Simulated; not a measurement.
# The antisite C_Ca in CaZnC2O6 (R-3) at charge +2, part 2 of 2

One charge state (+2) of a antisite in CaZnC2O6 (R-3), run in a cell of 80 host atoms with 1 Ca taken out and 1 C put in.

Plane-wave PAW DFT, PBEsol and r2SCAN; relaxation and single points of a defect supercell at fixed charge in a uniform background.

So far: The structure; Relaxation, PBEsol.

### Step 2. Relaxation, PBEsol (continued)

Level of this step: plane-wave PAW DFT, PBEsol; relaxation of all atoms of a defect supercell at fixed charge in a uniform background.

Step by step (22 of 23):

| step | energy less that of the first step (eV) | largest force component (eV/Å) |
| --- | --- | --- |
| 1 | 0.0000 | 4.9502 |
| 2 | -1.5736 | 2.8311 |
| 3 | -3.4013 | 2.2111 |
| 4 | -4.2687 | 2.3338 |
| 5 | -5.2451 | 3.5499 |
| 6 | -5.8356 | 5.1907 |
| 7 | -6.8607 | 2.5033 |
| 8 | -7.4186 | 1.4939 |
| 9 | -7.8282 | 1.3339 |
| 10 | -7.8775 | 1.2069 |
| 11 | -8.0975 | 0.5505 |
| 13 | -8.1436 | 0.3604 |
| 14 | -8.1575 | 0.1797 |
| 15 | -8.1510 | 0.1514 |
| 16 | -8.1253 | 0.7443 |
| 17 | -8.1729 | 0.0657 |
| 18 | -8.1736 | 0.0929 |
| 19 | -8.1756 | 0.0588 |
| 20 | -8.1736 | 0.0629 |
| 21 | -8.1761 | 0.0534 |
| 22 | -8.1757 | 0.0408 |
| 23 | -8.1765 | 0.0184 |

Relaxation steps 12, 15, 16, 20, 22 were tried and not accepted.

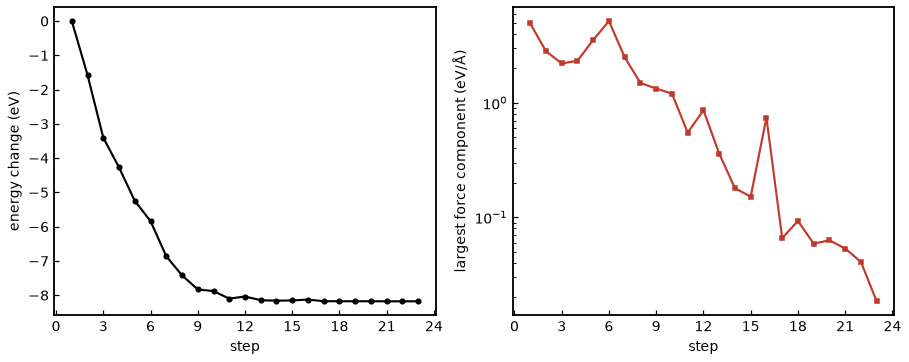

Energy and largest force along the relaxation.

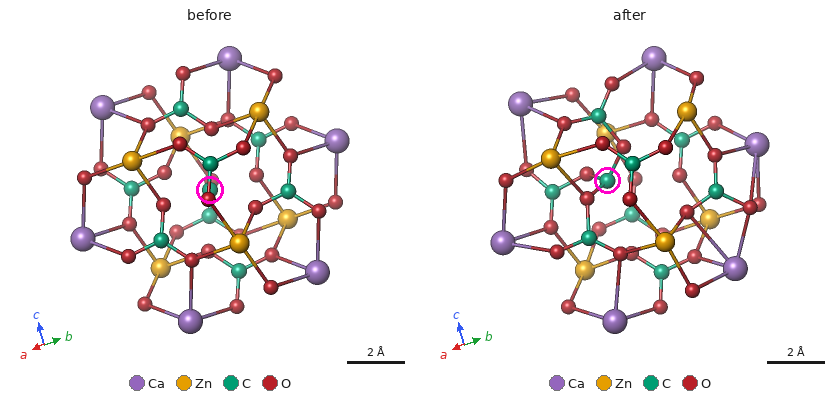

Before and after: the atoms that start within 5 Å of the centre. C71, which moves most, is ringed if it is among them.

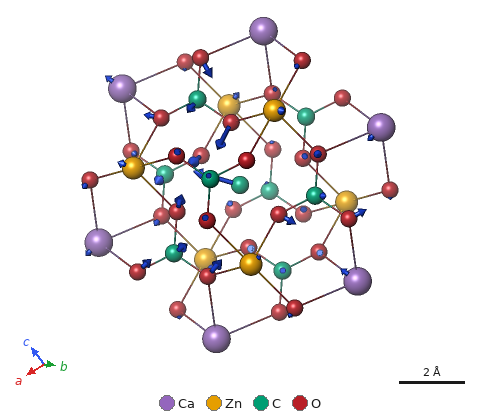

Displacements in the relaxation from the typed sites near the centre, exaggerated, the mean shift taken out; the longest in the cell stands for 1.01 Å.

The atoms that moved most (Å, from the sites as typed, ahead of the random displacement, the mean shift of all atoms taken out):

| atom | dx | dy | dz | length |
| --- | --- | --- | --- | --- |
| C71 | 0.749 | -0.587 | 0.327 | 1.006 |
| O35 | 0.558 | 0.344 | -0.457 | 0.800 |
| O20 | 0.108 | 0.175 | 0.681 | 0.711 |
| O65 | -0.291 | -0.223 | -0.285 | 0.464 |
| O56 | -0.127 | -0.289 | -0.281 | 0.423 |
| O6 | -0.056 | 0.394 | -0.049 | 0.400 |
| C43 | -0.206 | -0.099 | -0.285 | 0.365 |
| C54 | 0.144 | 0.132 | 0.296 | 0.355 |

The largest force component ends at 0.0184 eV/Å, within the tolerance of 0.02 eV/Å. The energy fell by 8.18 eV, counted from the randomly displaced start.

Neighbours of C71 at the end:

| atom | distance (Å) |
| --- | --- |
| O35 | 1.375 |
| O56 | 1.379 |
| O20 | 1.387 |
| C13 | 2.343 |
| C54 | 2.426 |
| C43 | 2.516 |
| O57 | 2.615 |
| O49 | 2.884 |

Among the atoms that came to bonding distance: O20–C71 1.39 Å (from 2.35); O35–C71 1.37 Å (from 2.35); O56–C71 1.38 Å (from 2.35).

### Step 3. Levels and charges at this geometry

The relaxed structure is kept and the sampling changed to a 2×2×2 shifted mesh. This run also reports how far each state near the gap is spread, and the spin density at the nuclei.

The sampling is now a 2×2×2 shifted mesh.

Contents of qp2_M2.point/input.yaml:

```yaml
crystal:
  checkpoint: "../qp2_M2.relax_smeared.run"
  host: checkpoint
total_charge: 2
basis:
  ecutwfc: 420
  xc_grid: 2
hamiltonian:
  xc: pbesol
kpoints:
  mp_grid: { grid: [2, 2, 2], shift: [0.5, 0.5, 0.5] }
magnetization:
  spin_polarized: true
  initial_magnetization: 2
  spin_locking: { lock_magnetization: hard }
scf:
  occupations: { method: fermi_dirac, width: 0.01 }
  max_iter: 60
output:
  forces: true
  eigenvalues: true
  charged_corrections:
    epsilon: [3.38, 3.38, 2.61]
    static_epsilon: [10.54, 10.54, 8.61]
    defect_position: [0.5, 0.5, 0.5]
  eigenstates: { localisation: true }
  populations: true
  efg: {}
checkpoint:
  read: "../qp2_M2.relax_smeared.run"
  write: "../qp2_M2.point.run"
  compress: false
  write_wavefunctions: false
  write_every: 100000
```

Run with:

```bash
$ dft run input.yaml --threads 4 --pin off --max-ram 7536MiB --backend cpu --events-out ev --progress --plain --runs-dir out
```

Numbers of over 12 decimals in the logs are rounded to 6 here.

Output:

```text
[...]
crystal.checkpoint: the structure is that of <dir>, a `relax` run, at its step 23: its result, under pbesol at a charge of 2 e; 80 atoms read, 0 with a starting moment; crystal.structure_sha256 for this input is
[...]
Crystal: 80 atoms, lattice volume = 851.613 Å³
Basis set: ecut = 420 eV, 16631 PW (Γ), exchange–correlation on 162×162×162 points (8 copies of the dense FFT grid, shifted against one another)
Bands: 341, of which v1, the nominal top of the filled ones, is band 260 counted from 1 (259 counted from 0)
Symmetry: 1 space group operations
[...]
k-points: 4 of 8 (time reversal used)
[...]
Stability of the state it starts from, as read at its close in the collinear treatment: not read negative (Ritz values of 1 − χ₀K, real part plus size of imaginary part, from 1.0 to 1.0, by its mixing steps under no symmetry); [...]
Starting moments: Σ|m| = 2 μB on 80 of 80 sites; this step starts from the density that it was given
[...]
iter 1 solved again at ethr=2.65e-6 eV; its pass at ethr=3.10e-3 eV (dr2=1.38e-2 eV) is discarded
SCF iter   1: F=—  HF=-69949.819863 eV  |F-HF|=—  |Δ(HF+E_count)|=         —  Δρ=1.01e-3 (↑2.84e-4 ↓1.01e-3)  dr2=1.32e-2  dr2_m=1.82e-3  M=2.000 μB ∫|m|=2.150 μB  β_m=0.30  ethr=2.65e-6  ⟨swp⟩=10.9  Hψ=20432  notcnv=0  defer=7
[...]
spin=Collinear: Kerker preconditioning applied to the charge; magnetization (m = ρ↑ − ρ↓) channel mixes plain (no charge-response kernel on spin).
SCF iter   2: F=—  HF=-69949.818556 eV  |F-HF|=—  |Δ(HF+E_count)|=   1.31e-3  Δρ=5.07e-4 (↑2.06e-4 ↓5.07e-4)  dr2=4.31e-3  dr2_m=5.60e-4  M=2.000 μB ∫|m|=2.150 μB  β_m=0.40  ethr=2.53e-6  ⟨swp⟩=1.1  Hψ=3041  notcnv=0  defer=6
[...]
SCF iter  17: F=-69949.818640 eV  HF=-69949.818640 eV  |F-HF|=1.59e-8  |Δ(HF+E_count)|=   7.01e-9  Δρ=4.26e-7 (↑3.45e-7 ↓4.26e-7)  dr2=2.14e-8  dr2_m=1.84e-10  M=2.000 μB ∫|m|=2.150 μB  ethr=1.48e-11  ⟨swp⟩=3.0  Hψ=6024  notcnv=0
SCF 1 converged in 17 iterations: F = -69949.818640 eV  dr2 = 2.14e-8
[...]
SCF converged after 17 iterations
[...]
Magnetization: 2.0000 μB (261.0000 up, 259.0000 down)
Absolute magnetization: 2.1539 μB (∫|ρ↑−ρ↓|, with the PAW one-centre terms)
[...]
Per-site moments (μB) at R_I (Å): [(0.000137139, 0.957681), (0.000515924, 0.811565), (-0.00141316, 0.530114), [... 77 left out ...]
Free energy (F): -69949.818640 eV
[...]
Internal energy: -69949.814404 eV  (E = F + TS)
E sigma→0 (E₀):  -69949.816522 eV
Entropy (-TS):   -0.004236 eV (-0.053 meV/atom)
Fermi energy:    5.923645 (↑ 7.950840, ↓ 5.311572) eV
[...]
--- Forces (eV/Å), atoms counted from 1 ---
  atom   1  Ca     0.00527258    -0.00907963     0.01471556
  atom   2  Zn    -0.00662383     0.00134195    -0.01069860
  [... 10 atoms left out ...]
  atom  13  C      0.00657610     0.03326877    -0.00359548
  [... 6 atoms left out ...]
  atom  20  O      0.00159518    -0.00636846    -0.03968296
  [... 8 atoms left out ...]
  atom  29  O      0.00156175     0.02528855     0.01027412
  [... 5 atoms left out ...]
  atom  35  O     -0.00970009    -0.04009243     0.04903747
  [... 7 atoms left out ...]
  atom  43  C     -0.05294452    -0.01974671     0.00938043
  [... 4 atoms left out ...]
  atom  48  O     -0.01593971    -0.03806703     0.00113571
  [... 7 atoms left out ...]
  atom  56  O      0.01226545     0.01905361    -0.00706103
  [... 8 atoms left out ...]
  atom  65  O      0.01096739     0.01078950    -0.00545745
  [... 1 atom left out ...]
  atom  67  O      0.00820690     0.00692459    -0.01105123
  [... 3 atoms left out ...]
  atom  71  C      0.01854582     0.02037820    -0.00971692
  [... 9 atoms left out ...]
  max |Σ_I F_I| component: 5.96e-5 eV/Å
--- PAW observables at the nuclei: V_zz in 10²¹ V/m², potentials from the cell's mean, atoms counted from 1 ---
  [... 24 lines on atoms farther from the defect left out ...]
  atom  13  C  V_zz =    -2.271105   η = 0.7916   by run symmetry: allowed
            electrostatic potential = -409.128415 V   contact ρ = 860.171184 e/Å³   contact ρ_s (e/Å³): all electrons +0.327254, valence +0.351937
  [... 12 lines on atoms farther from the defect left out ...]
  atom  20  O  V_zz =   +16.414210   η = 0.6405   by run symmetry: allowed
[...]
atom  29  O  V_zz =    +9.799919   η = 0.6886   by run symmetry: allowed
[...]
atom  35  O  V_zz =   +16.949904   η = 0.6587   by run symmetry: allowed
[...]
atom  43  C  V_zz =    -2.713246   η = 0.3544   by run symmetry: allowed
[...]
atom  48  O  V_zz =    +9.978250   η = 0.6517   by run symmetry: allowed
[...]
atom  56  O  V_zz =   +16.298546   η = 0.9351   by run symmetry: allowed
[...]
atom  65  O  V_zz =   -12.405911   η = 0.7274   by run symmetry: allowed
[...]
atom  67  O  V_zz =   -12.782290   η = 0.7409   by run symmetry: allowed
[...]
atom  71  C  V_zz =    -4.741167   η = 0.1043   by run symmetry: allowed
[...]
F Makov-Payne    = n/a  (the rows are of the electrons' constant alone; dft place-levels tells what screens the charge)
[...]
--- Band table (eV; the first three rows and the last of 8) ---
[...]
[... further k-points left out ...]
--- Löwdin populations: 80 sites ---
  site symbol       q [e]    m [muB]
     0     Ca      8.2905    -0.0001
     1     Zn     10.4973     0.0008
  [... 10 atoms left out ...]
    12      C      3.2958     0.0338
  [... 6 atoms left out ...]
    19      O      6.2679     0.0788
  [... 8 atoms left out ...]
    28      O      6.4993     0.1289
  [... 5 atoms left out ...]
    34      O      6.2573     0.0169
  [... 7 atoms left out ...]
    42      C      3.2758     0.0043
  [... 4 atoms left out ...]
    47      O      6.4986     0.1296
  [... 7 atoms left out ...]
    55      O      6.3246     0.0542
  [... 8 atoms left out ...]
    64      O      6.5342     0.0024
  [... 1 atom left out ...]
    66      O      6.5638     0.0088
  [... 3 atoms left out ...]
    70      C      3.4702     0.7255
  [... 9 atoms left out ...]
  spilling = 0.010244 (of n_electrons = 520.000000)
```

The job ended after 9.7 min (4 threads of Arm Neoverse N1, shared host; peak memory 5.8 GiB).

Reading the cycles: dr2 is the Hartree energy of the density residual (eV), the measure of convergence; HF is the Harris–Foulkes estimate of the energy, which meets the free energy F at convergence.

Under PBEsol at a 2×2×2 shifted mesh the largest force component on this structure is 0.05 eV/Å.

From eigenstates.tsv, first k-point; energies on the run's zero. The participation number counts the atoms that a state is spread over, of 80; bands count from 0.

| spin | band | energy (eV) | occupation | participation | largest share on | share |
| --- | --- | --- | --- | --- | --- | --- |
| down | 252 | 4.855 | 1.00 | 24.0 | O8 | 0.09 |
| down | 253 | 4.875 | 1.00 | 27.1 | O67 | 0.08 |
| down | 254 | 5.048 | 1.00 | 13.6 | O59 | 0.12 |
| down | 255 | 5.095 | 1.00 | 20.4 | O67 | 0.12 |
| down | 256 | 5.154 | 1.00 | 10.7 | O75 | 0.17 |
| down | 257 | 5.275 | 0.97 | 18.7 | O67 | 0.12 |
| down | 258 | 5.364 | 0.01 | 22.3 | O50 | 0.08 |
| down | 259 | 5.402 | 0.00 | 12.4 | O29 | 0.16 |
| down | 260 | 8.375 | 0.00 | 3.1 | C71 | 0.55 |
| down | 261 | 9.367 | 0.00 | 34.7 | C43 | 0.07 |
| down | 262 | 9.683 | 0.00 | 42.2 | Zn12 | 0.06 |
| up | 255 | 5.065 | 1.00 | 22.8 | O67 | 0.11 |
| up | 256 | 5.122 | 1.00 | 12.1 | O46 | 0.16 |
| up | 257 | 5.202 | 1.00 | 20.5 | O48 | 0.10 |
| up | 258 | 5.215 | 1.00 | 31.2 | O15 | 0.06 |
| up | 259 | 5.287 | 1.00 | 21.6 | O67 | 0.09 |
| up | 260 | 6.521 | 1.00 | 3.6 | C71 | 0.49 |
| up | 261 | 9.356 | 0.00 | 34.8 | C43 | 0.07 |
| up | 262 | 9.649 | 0.00 | 41.9 | Zn12 | 0.06 |
| up | 263 | 9.914 | 0.00 | 10.3 | C54 | 0.25 |
| up | 264 | 10.088 | 0.00 | 9.4 | C13 | 0.27 |
| up | 265 | 10.223 | 0.00 | 30.2 | C43 | 0.11 |

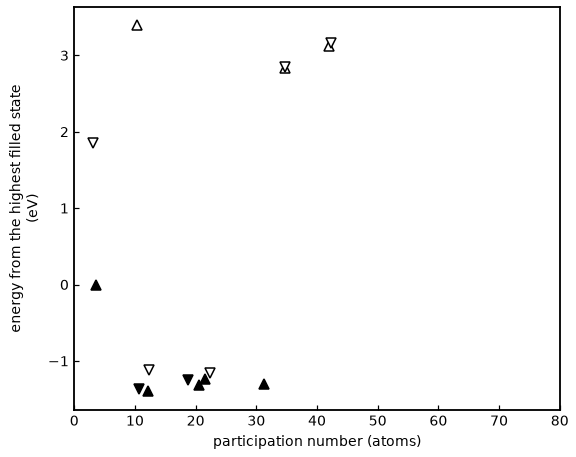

States next to the filling edge at the first k-point: energy against spread. Filled marks are occupied, open marks empty; triangles up and down are the spins.

Valence electrons by atom (Löwdin), nearest atoms first, with the excess over far atoms of the same element, which can also hold differences between inequivalent host sites (the log counts sites from 0):

| atom | distance from the centre (Å) | electrons | excess |
| --- | --- | --- | --- |
| C71 | 1.01 | 3.470 | 0.174 |
| O35 | 1.69 | 6.257 | -0.380 |
| O20 | 1.95 | 6.268 | -0.369 |
| O56 | 2.08 | 6.325 | -0.313 |
| O29 | 2.44 | 6.499 | -0.138 |
| O48 | 2.49 | 6.499 | -0.139 |
| O67 | 2.63 | 6.564 | -0.074 |
| C43 | 2.81 | 3.276 | -0.020 |

The largest moments in the atoms' spheres: C71 0.28, O48 0.07, O29 0.07, O20 0.06, O79 0.05, O30 0.05 μB.

Contact couplings A = (2/3) μ0 ge μB gN μN ρs / (2S h), for each element's most abundant magnetic isotope:

| atom | isotope | distance from the centre (Å) | contact spin density (e/Å³) | A (MHz) |
| --- | --- | --- | --- | --- |
| C71 | 13C | 1.01 | 3.13 | 260.7 |
| O35 | 17O | 1.69 | 1.22 | -55.0 |
| C13 | 13C | 2.97 | 0.327 | 27.3 |
| O20 | 17O | 1.95 | 0.349 | -15.7 |
| C43 | 13C | 2.81 | 0.107 | 8.9 |
| Zn22 | 67Zn | 3.82 | -0.322 | -6.7 |
| O48 | 17O | 2.49 | 0.121 | -5.5 |
| C64 | 13C | 3.18 | -0.0485 | -4.0 |
| C34 | 13C | 3.16 | -0.0470 | -3.9 |
| Zn52 | 67Zn | 4.06 | 0.159 | 3.3 |

### Step 4. Levels and charges at this geometry, r2SCAN

r2SCAN on the same structure is run to see how far the result rests on the functional, though not on the errors that semilocal functionals share; the sampling changes too, to one point at (¼, ¼, ¼), so differences hold both changes. This run also reports how far each state near the gap is spread, and the spin density at the nuclei.

The sampling is now one point at (¼, ¼, ¼).

Contents of qp2_M2.r2scan/input.yaml:

```yaml
crystal:
  checkpoint: "../qp2_M2.relax_smeared.run"
  host: checkpoint
total_charge: 2
basis:
  ecutwfc: 500
  xc_grid: 2
hamiltonian:
  xc: r2scan
kpoints:
  mp_grid: { grid: [1, 1, 1], shift: [0.25, 0.25, 0.25] }
magnetization:
  spin_polarized: true
  initial_magnetization: 2
  spin_locking: { lock_magnetization: hard }
scf:
  occupations: { method: fermi_dirac, width: 0.01 }
  max_iter: 60
output:
  forces: true
  eigenvalues: true
  charged_corrections:
    epsilon: [3.38, 3.38, 2.61]
    static_epsilon: [10.54, 10.54, 8.61]
    defect_position: [0.5, 0.5, 0.5]
  eigenstates: { localisation: true }
  populations: true
  efg: {}
  band_densities: [{ bands: [v1, v1] }, { bands: [c1, c1] }]
  write_density: true
  write_potential: true
  volumetric_format: npy
checkpoint:
  write: "../qp2_M2.r2scan.run"
  compress: false
  write_wavefunctions: false
  write_every: 100000
```

Output:

```text
[...]
Warning: This run holds its total moment fixed (magnetization.spin_locking.lock_magnetization: hard) and mixes its density by anderson or broyden (scf.mixing.algorithm, typed or taken by auto). [...]
[...]
Crystal: 80 atoms, lattice volume = 851.613 Å³
Basis set: ecut = 500 eV, 21603 PW (Γ), exchange–correlation on 180×180×180 points (8 copies of the dense FFT grid, shifted against one another)
Bands: 341, of which v1, the nominal top of the filled ones, is band 260 counted from 1 (259 counted from 0)
Symmetry: 1 space group operations
[...]
k-points: 1
[...]
Starting moments: Σ|m| = 2 μB on 1 of 80 sites
[...]
site symbol       q [e]    m [muB]
     0     Ca      8.2677    -0.0002
     1     Zn     10.4510     0.0006
[...]
12      C      3.2380     0.0368
[...]
19      O      6.3078     0.0662
[...]
28      O      6.5260     0.1492
[...]
34      O      6.2922     0.0031
[...]
42      C      3.2187     0.0044
[...]
47      O      6.5272     0.1472
  [... 7 atoms left out ...]
    55      O      6.3628     0.0483
  [... 8 atoms left out ...]
    64      O      6.5689     0.0016
  [... 1 atom left out ...]
    66      O      6.6046     0.0048
  [... 3 atoms left out ...]
    70      C      3.4052     0.7740
  [... 9 atoms left out ...]
  spilling = 0.009721 (of n_electrons = 520.000000)
--- Band densities, each state counted as filled ---
  window                                       electrons  max residual (eV)  cut levels
  bands: [v1, v1]                    1.000000 + 1.000000             1.4e-8           0
  bands: [c1, c1]                    1.000000 + 1.000000             1.1e-4           0
[key lines of the parts left out:]
SCF converged after 24 iterations
Magnetization: 2.0000 μB (261.0000 up, 259.0000 down)
Free energy (F): -70963.139835 eV
Fermi energy:    5.499693 (↑ 7.826653, ↓ 5.079031) eV
```

The job ended after 5.1 min (4 threads; peak memory 4.4 GiB).

Under r2SCAN at one point at (¼, ¼, ¼) the largest force component on this structure is 0.44 eV/Å, so it isn't at rest in these settings.

The largest moments in the atoms' spheres: C71 0.31, O48 0.09, O29 0.09, O79 0.06, O20 0.06, O80 0.05 μB.

Isotropic hyperfine couplings from the contact spin densities (Fermi contact term with core polarisation, no dipolar part), the largest:

| atom | isotope | distance from the centre (Å) | contact spin density (e/Å³) | A (MHz) |
| --- | --- | --- | --- | --- |
| C71 | 13C | 1.01 | 3.86 | 321.3 |
| O35 | 17O | 1.69 | 1.31 | -58.8 |
| C13 | 13C | 2.97 | 0.367 | 30.6 |
| O20 | 17O | 1.95 | 0.495 | -22.2 |
| O48 | 17O | 2.49 | 0.210 | -9.4 |

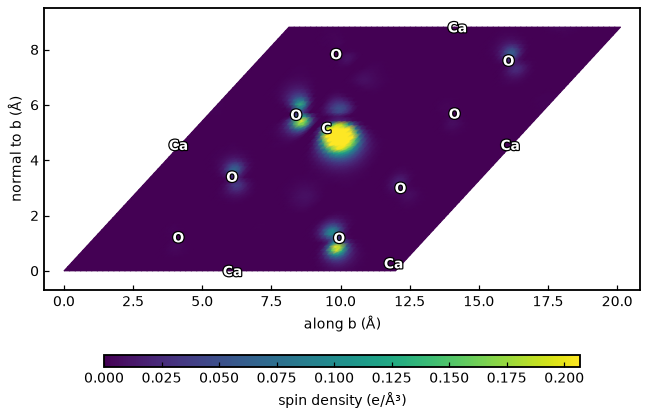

Spin density in the bc plane at fractional x = 0.500, through the centre, with atoms of O and Ca and C within 0.45 Å of it.

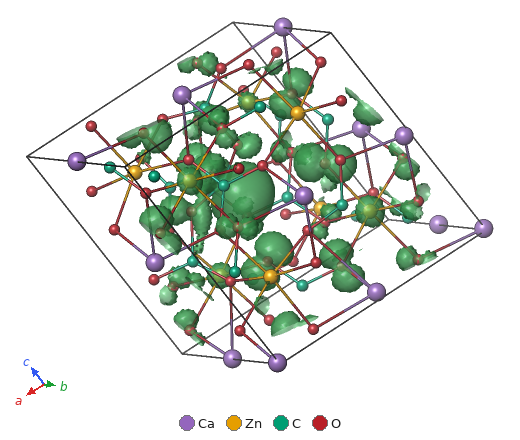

Surface of spin density = 0.022 e/Å³, which holds about 70 % of the integral of its size. Bonds to atoms that aren't drawn are left out.

### Step 5. Summary of results

```yaml
charge: +2
total_moment: 2.00 μB, locked in the input
energy_over_the_lowest_state_of_this_charge_uncorrected: 2.48 eV
energy_gained_in_the_first_finished_relaxation_of_this_state_as_set_up: 8.18 eV, from the randomly displaced start
largest_displacement_from_the_ideal_sites_pbesol: 1.01 Å
neighbours_of_c71_pbesol: O 1.37, O 1.38, O 1.39, C 2.34, C 2.43, C 2.52 Å
move_of_c71_off_its_site: 1.01 Å
states_at_the_filling_edge_pbesol_2x2x2_shifted_mesh: filled in part
states_at_the_filling_edge_r2scan_one_point_at: filled in part
```

**Reading.** At charge +2 the cell relaxes by 8.18 eV from its start (a figure that depends in part on that start) in its first finished relaxation; after the last one (PBEsol) atoms stand up to 1.01 Å from the ideal sites. Another run of this charge, with another spin or start, lies 2.48 eV lower under PBEsol at a 2×2×2 shifted mesh, so this is not the ground state. The energy fell by 8.176 eV from the randomly displaced start; against the sites as typed, C71 ends farthest off, by 1.01 Å, once the mean shift is taken out. C71 ends 1.01 Å from where it was put, so the defect's name tells the start alone. Under PBEsol at a 2×2×2 shifted mesh, some levels at the filling edge are filled in part, under a smearing of 0.01 eV. Under r2SCAN at one point at (¼, ¼, ¼), some levels at the filling edge are filled in part, under a smearing of 0.01 eV. Fixed occupations did not converge here, and a width of 0.01 eV did. Limits (PBEsol results): PBEsol makes the gap too small and tends to spread out bound carriers.

[Logs are printed without paths, hosts, clocks, repeated set-up lines and the standing remarks that a program may print on its own settings, such as how far it seeks lower states.]

[Hosts, paths, dates, database ids (printed as entryN), source tags and the programs' standing remarks are cut or masked in the printed files.]

[A defect's name tells the site on which it was built; relaxed atoms can leave that site.]

[For some hosts the program warned that the k-mesh of the response run may be too coarse for force constants and the static dielectric constant; such warnings are not shown here.]
